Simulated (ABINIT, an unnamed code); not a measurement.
# SiC (P6_3mc): one start, several treatments of the self-energy

Aim: compare treatments of exchange, screening and correlation for the gap of SiC (P6_3mc).

Main program and level: ABINIT 10.8.3; PBE and many-body steps on it, plane waves.

**What was measured.**

- Gap 3.02 eV: band gap at cryogenic temperature; bulk crystal (literature value) (quoted in “Silicon carbide diodes for neutron detection”, 2020, arxiv:2009.14696).

- Gap 3 eV: optical absorption onset, approximate; UV-Vis-NIR transmission; bulk crystal (400 micron semi-insulating 6H-SiC wafer) (“Effects of energetic ion irradiation on WSe2/SiC heterostructures”, 2017, pmc:5482891).

- Gap 3.03 eV: indirect gap, experimental literature value; quoted from earlier experiment; bulk crystal (quoted in “Charge spill-out and work function of few-layer graphene on SiC(0001)”, 2018, arxiv:1806.04908).

This is a report of a sequence of runs, with most program output left out.

## (1) Set-up

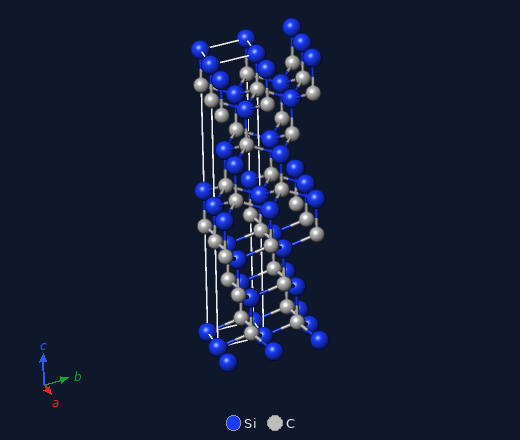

The starting structure, seen slightly off an axis (silicon blue, carbon light grey). 2×2×1 cells are drawn. Bonds to atoms that aren't drawn are left out. Some periodic images of atoms are drawn too.

The cell and positions are those that the Materials Project relaxed with its own functionals (PBE, PBE+U or r2SCAN), kept fixed.

## (2) Empty states on the mesh, 3×3×1 mesh, 537 bands

This step: ABINIT 10.8.3; DFT, PBE, plane waves, norm-conserving pseudopotentials.

The sums over transitions need many empty states on a uniform mesh; this step solves for them.

File run.abi:

```
acell 3*1.0 Angstrom
rprim 
  3.076621010229 -0.000000000007 0.000000000000
  -1.538310505109 2.664431952678 0.000000000000
  0.000000000000 0.000000000000 15.098084320000
ntypat 2
znucl 14 6
natom 12
typat 1 1 1 1 1 1 2 2 2 2 2 2
xred 
  0.333333333333 0.666666666667 0.832986150000
  0.666666666667 0.333333333333 0.332986150000
  0.666666666667 0.333333333333 0.666500600000
  0.333333333333 0.666666666667 0.166500600000
  0.000000000000 0.000000000000 0.499729420000
  0.000000000000 0.000000000000 0.999729420000
  0.000000000000 0.000000000000 0.874366410000
  0.000000000000 0.000000000000 0.374366410000
  0.333333333333 0.666666666667 0.707996780000
  0.666666666667 0.333333333333 0.207996780000
  0.666666666667 0.333333333333 0.541521640000
  0.333333333333 0.666666666667 0.041521640000
pp_dirpath "pseudos"
pseudos "Si.upf, C.upf"
ecut 37
ngkpt 3 3 1
nshiftk 1
shiftk 0 0 0
kptopt 1
chksymbreak 0
iscf -2
irdden 1
istwfk *1
nband 537
nbdbuf 48
tolwfr 1e-09
nstep 60
prtvol 0
indata_prefix "in"
outdata_prefix "out"
tmpdata_prefix "tmp"
```

On the command line:

```console
OMP_NUM_THREADS=2 mpirun -n 3 abinit run.abi > log
```

Elapsed: 5 min, on 3 MPI ranks of Arm Neoverse V1, shared host; peak memory 0.55 GiB.

Numbers from this step:

| Item | Value |
| --- | --- |
| gap | 2.828 eV |
| k of the valence top | 0, 0, 0 |
| k of the conduction bottom | 0.3333, 0, 0 |
| least direct gap | 3.654 eV |
| k points computed | 3 |
| lowest point of the top converged band, above the valence top | 125.0222 eV |

On this mesh the gap is 2.828 eV.

The density comes from a self-consistent run that is not shown.

## (3) Screening, 3×3×1 mesh, 213 bands, screening to 141.5 eV

The RPA dielectric matrix is built and inverted for each q.

This step: RPA screening on PBE, plane waves, norm-conserving pseudopotentials.

Edit run.abi of step 2 so:

```diff
@@ -30,10 +30,11 @@
 chksymbreak 0
-iscf -2
-irdden 1
 istwfk *1
-nband 537
-nbdbuf 48
-tolwfr 1e-09
-nstep 60
-prtvol 0
+occopt 1
+irdwfk 1
+optdriver 3
+nband 213
+ecuteps 5.2
+inclvkb 2
+awtr 1
+symchi 1
 indata_prefix "in"
```

On the command line:

```console
OMP_NUM_THREADS=1 mpirun -n 8 abinit run.abi > log
```

Run time: 34 s. Hardware: 8 MPI ranks; peak memory 2.4 GiB.

This step gave:

```yaml
eps_infinity_with_local_fields_on_this_mesh_along_the_program_s_q_direction: 9.777
the_same_without_local_fields: 10.68
plasma_frequency: 23.12 eV
plane_waves_in_the_screening_matrix: 431
```

Local fields lower ε∞ by 8 %. On a Γ-centred mesh this coarse the value itself is usually too large, while a short band sum pulls it down.

## (4) G0W0, Godby-Needs plasmon pole

The self-energy is evaluated for the states that the input lists, and the levels follow from it, in one-shot runs by the linearised quasiparticle equation.

This step: G0W0 on PBE, plane waves, norm-conserving pseudopotentials.

Edit run.abi of step 3 so:

```diff
@@ -33,8 +33,17 @@
 irdwfk 1
-optdriver 3
+optdriver 4
 nband 213
+gwcalctyp 0
+ecutsigx 37
+symsigma 1
+nkptgw 2
+kptgw 
+  0.0000000000 0.0000000000 0.0000000000
+  0.3333333333 0.0000000000 0.0000000000
+bdgw 
+  23 26
+  23 26
 ecuteps 5.2
-inclvkb 2
-awtr 1
-symchi 1
+irdscr 1
+ppmodel 1
 indata_prefix "in"
```

Run time: 14 s. Hardware: 8 MPI ranks; peak memory 1.6 GiB.

Numbers from this step:

```
G0W0 gap on the points computed              : 3.470 eV
starting gap on the mesh                     : 2.828 eV
k of the valence top                         : 0, 0, 0
k of the conduction bottom                   : 0.3333, 0, 0
Z at the valence top                         : 0.791
Z at the conduction bottom                   : 0.814
least direct G0W0 gap on the computed points : 4.409 eV
```

The gap on the mesh goes from 2.83 eV to 3.47 eV, a correction of +0.64 eV.

## (5) G0W0, von der Linden-Horsch plasmon pole

Edit run.abi of step 4 so:

```diff
@@ -47,3 +47,3 @@
 irdscr 1
-ppmodel 1
+ppmodel 3
 indata_prefix "in"
```

It took 9.3 s on 8 MPI ranks; peak memory 1.4 GiB; 73 s of CPU time.

Numbers from this step:

```yaml
g0w0_gap_on_the_points_computed: 3.427 eV
starting_gap_on_the_mesh: 2.828 eV
k_of_the_valence_top: 0, 0, 0
k_of_the_conduction_bottom: 0.3333, 0, 0
z_at_the_valence_top: 0.814
z_at_the_conduction_bottom: 0.836
least_direct_g0w0_gap_on_the_computed_points: 4.391 eV
```

Against G0W0 in ABINIT (3×3×1 mesh, 213 bands, screening to 141.5 eV, Godby-Needs plasmon pole), the gap moves by −0.043 eV.

## (6) G0W0, Engel-Farid plasmon pole

Edit run.abi of step 5 so:

```diff
@@ -47,3 +47,3 @@
 irdscr 1
-ppmodel 3
+ppmodel 4
 indata_prefix "in"
```

Run time: 9.2 s. Hardware: 8 MPI ranks; peak memory 1.4 GiB; 73 s of CPU time.

This step gave:

| Item | Value |
| --- | --- |
| G0W0 gap on the points computed | 3.515 eV |
| starting gap on the mesh | 2.828 eV |
| k of the valence top | 0, 0, 0 |
| k of the conduction bottom | 0.3333, 0, 0 |
| least direct G0W0 gap on the computed points | 4.466 eV |

Against G0W0 in ABINIT (3×3×1 mesh, 213 bands, screening to 141.5 eV, Godby-Needs plasmon pole), the gap moves by +0.045 eV.

## (7) One-shot Hartree-Fock

This step: one-shot Hartree-Fock on PBE, plane waves, norm-conserving pseudopotentials.

Edit run.abi of step 6 so:

```diff
@@ -34,4 +34,4 @@
 optdriver 4
-nband 213
-gwcalctyp 0
+nband 28
+gwcalctyp 5
 ecutsigx 37
@@ -45,5 +45,4 @@
   23 26
-ecuteps 5.2
-irdscr 1
-ppmodel 4
+ixc_sigma 40
+fftgw 31
 indata_prefix "in"
```

It took 5.1 s on 8 MPI ranks; peak memory 0.38 GiB; 40 s of CPU time.

This step gave:

* quasiparticle gap on the points computed: 10.90 eV
* starting gap on the mesh: 2.828 eV
* k of the valence top: 0, 0, 0
* k of the conduction bottom: 0.3333, 0, 0
* least direct quasiparticle gap on the computed points: 11.93 eV

Against G0W0 in ABINIT (3×3×1 mesh, 213 bands, screening to 141.5 eV, Godby-Needs plasmon pole), the gap moves by +7.428 eV.

## (8) Screening, 3×3×1 mesh, 213 bands, screening to 141.5 eV

This step: RPA screening on PBE, plane waves, norm-conserving pseudopotentials.

Edit run.abi of step 7 so:

```diff
@@ -33,16 +33,14 @@
 irdwfk 1
-optdriver 4
-nband 28
-gwcalctyp 5
-ecutsigx 37
-symsigma 1
-nkptgw 2
-kptgw 
-  0.0000000000 0.0000000000 0.0000000000
-  0.3333333333 0.0000000000 0.0000000000
-bdgw 
-  23 26
-  23 26
-ixc_sigma 40
-fftgw 31
+optdriver 3
+nband 213
+ecuteps 5.2
+inclvkb 2
+awtr 1
+symchi 1
+gwcalctyp 2
+nfreqre 16
+freqremax 40 eV
+nfreqim 8
+spmeth 1
+nomegasf 120
 indata_prefix "in"
```

It took 45 s on 8 MPI ranks; peak memory 3.8 GiB; 6 min of CPU time.

This step gave:

- ε∞ with local fields, on this mesh, along the program's q direction: 9.806
- the same without local fields: 10.72
- plasma frequency: 23.12 eV
- plane waves in the screening matrix: 431

## (9) G0W0, contour deformation

This step: G0W0 on PBE, plane waves, norm-conserving pseudopotentials.

Edit run.abi of step 8 so:

```diff
@@ -33,14 +33,16 @@
 irdwfk 1
-optdriver 3
+optdriver 4
 nband 213
+gwcalctyp 2
+ecutsigx 37
+symsigma 1
+nkptgw 2
+kptgw 
+  0.0000000000 0.0000000000 0.0000000000
+  0.3333333333 0.0000000000 0.0000000000
+bdgw 
+  23 26
+  23 26
 ecuteps 5.2
-inclvkb 2
-awtr 1
-symchi 1
-gwcalctyp 2
-nfreqre 16
-freqremax 40 eV
-nfreqim 8
-spmeth 1
-nomegasf 120
+irdscr 1
 indata_prefix "in"
```

Run time: 10 s. Hardware: 8 MPI ranks; peak memory 2.2 GiB.

This step gave:

```
G0W0 gap on the points computed              : 3.515 eV
starting gap on the mesh                     : 2.828 eV
k of the valence top                         : 0, 0, 0
k of the conduction bottom                   : 0.3333, 0, 0
least direct G0W0 gap on the computed points : 4.448 eV
```

Against G0W0 in ABINIT (3×3×1 mesh, 213 bands, screening to 141.5 eV, Godby-Needs plasmon pole), the gap moves by +0.045 eV.

## (10) Side by side

Times are wall times on 8 MPI ranks of Arm Neoverse V1, shared host. The host was busy with other work, so they are no guide to cost. A run's time includes the screening step that it read.

```csv
run,mesh,bands,screening cutoff (eV),DFT gap (eV),gap on the mesh (eV),direct (eV),ε∞ used,time
"G0W0, Godby-Needs plasmon pole",3×3×1,213,141.5,2.828,3.470,4.409,9.78,48 s
"G0W0, von der Linden-Horsch plasmon pole",3×3×1,213,141.5,2.828,3.427,4.391,9.78,44 s
"G0W0, Engel-Farid plasmon pole",3×3×1,213,141.5,2.828,3.515,4.466,9.78,43 s
one-shot Hartree-Fock,3×3×1,-,-,2.828,10.898,11.932,-,5.1 s
"G0W0, contour deformation",3×3×1,213,141.5,2.828,3.515,4.448,9.81,56 s
```

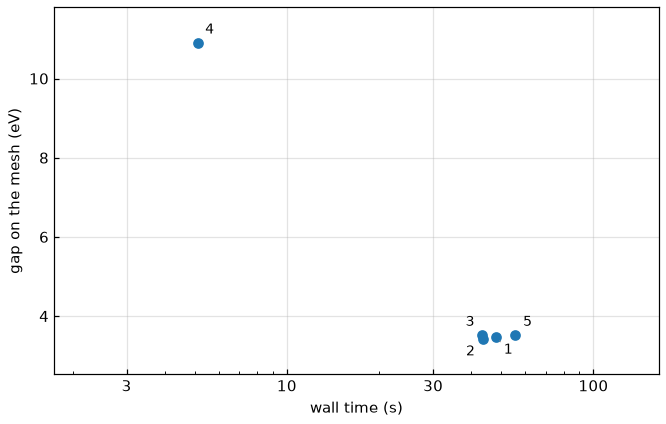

Result against wall time. Points are numbered: 1 G0W0, Godby-Needs plasmon ; 2 G0W0, von der Linden-Horsc; 3 G0W0, Engel-Farid plasmon ; 4 one-shot Hartree-Fock; 5 G0W0, contour deformation.

## (11) Results

```
G0W0, Godby-Needs plasmon pole           : 3.470 eV
G0W0, von der Linden-Horsch plasmon pole : 3.427 eV
G0W0, Engel-Farid plasmon pole           : 3.515 eV
one-shot Hartree-Fock                    : 10.898 eV
G0W0, contour deformation                : 3.515 eV
known limits                             : not at the basis limit; coarse k mesh
```

G0W0, von der Linden-Horsch plasmon pole: −0.043 eV against G0W0, Godby-Needs plasmon pole. G0W0, Engel-Farid plasmon pole: +0.045 eV against G0W0, Godby-Needs plasmon pole. One-shot Hartree-Fock: +7.428 eV against G0W0, Godby-Needs plasmon pole. G0W0, contour deformation: +0.045 eV against G0W0, Godby-Needs plasmon pole. Bare exchange alone opens the gap to 10.90 eV; against G0W0, correlation takes back 7.43 eV. Against experiment, by G0W0, Godby-Needs plasmon pole: the gap of 3.47 eV lies +0.45 eV from the measured 3.02 eV (kind not stated, quoted 2020); the gap of 3.47 eV lies +0.47 eV from the measured 3 eV (optical, 2017); the gap of 3.47 eV lies +0.44 eV from the measured 3.03 eV (indirect, quoted 2018). An exciton line or allowed optical edge lies below the quasiparticle gap by the binding energy; a forbidden edge can push the onset above it. These are gaps on the mesh, at modest bands and cutoff. The calculation has static nuclei and no excitons; a measured gap holds zero-point and thermal motion, which mostly lowers it. Bands and cutoff are finite, so the gap is not at the basis limit. The miss can reach some tenths of an eV and take either sign; the mesh is an error of its own. In the G0W0 runs levels were corrected at 2 k points alone, so a gap called «on the mesh» is the least over those, and an edge elsewhere would be missed. A denser mesh or path gives a starting gap of 2.02 eV: the GW mesh misses a band edge, so its gaps are not the fundamental one. The 3×3×1 mesh is coarse for this cell, which bears on the long-range parts of exchange and screening.

[Paths, hosts, dates, memory and timing lines, banners, echoed tables and standing remarks are left out of the program output.]

[Logs are printed without paths, hosts, clocks, repeated set-up lines and the standing remarks that a program may print on its own settings, such as how far it seeks lower states.]

[Runs of the session that timed out or met a known fault of the program may be left out.]

[Hosts, paths, dates, database ids (printed as entryN), source tags and the programs' standing remarks are cut or masked in the printed files.]

[G0W0 gaps are taken among the corrected bands and points alone; a level outside them can change the order at an edge.]

[Where the unnamed code stands beside ABINIT at settings called matched, ABINIT's density can come from a denser mesh and the files from another edition; pairs whose starting gaps differed by over 0.03 eV were left out, so agreement reads better than it is.]
